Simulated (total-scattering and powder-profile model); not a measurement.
# Ripples and resolution in the pair distribution function of GaFe₃

GaFe₃ (space group Fm3̄m, No. 225); a = 5.783 Å (computed by DFT). G(r) was computed from the structure for neutrons, with the data cut at Q = 8, 12 and 25 Å⁻¹.

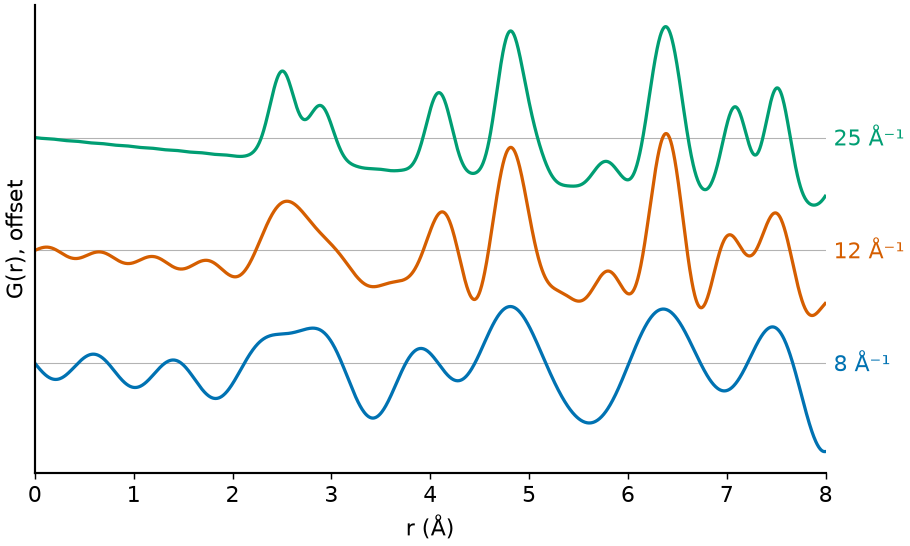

Two distances can be told apart only if they differ by about π/Q_max, which is 0.39 Å at 8 Å⁻¹ and 0.13 Å at 25 Å⁻¹. Fe–Fe at 2.50 Å and Fe–Fe at 2.89 Å, two peaks with the longest range of data, run together with the shortest. Thermal motion sets another limit: the pairs at the first distance alone give a peak about 0.30 Å wide, however far the data go. The cut also leaves ripples around every peak, with a period of about 2π/Q_max, 0.79 Å in the lowest curve. They are no distances, though they look like small peaks. Whether GaFe₃ takes this structure at room conditions isn't tested here.
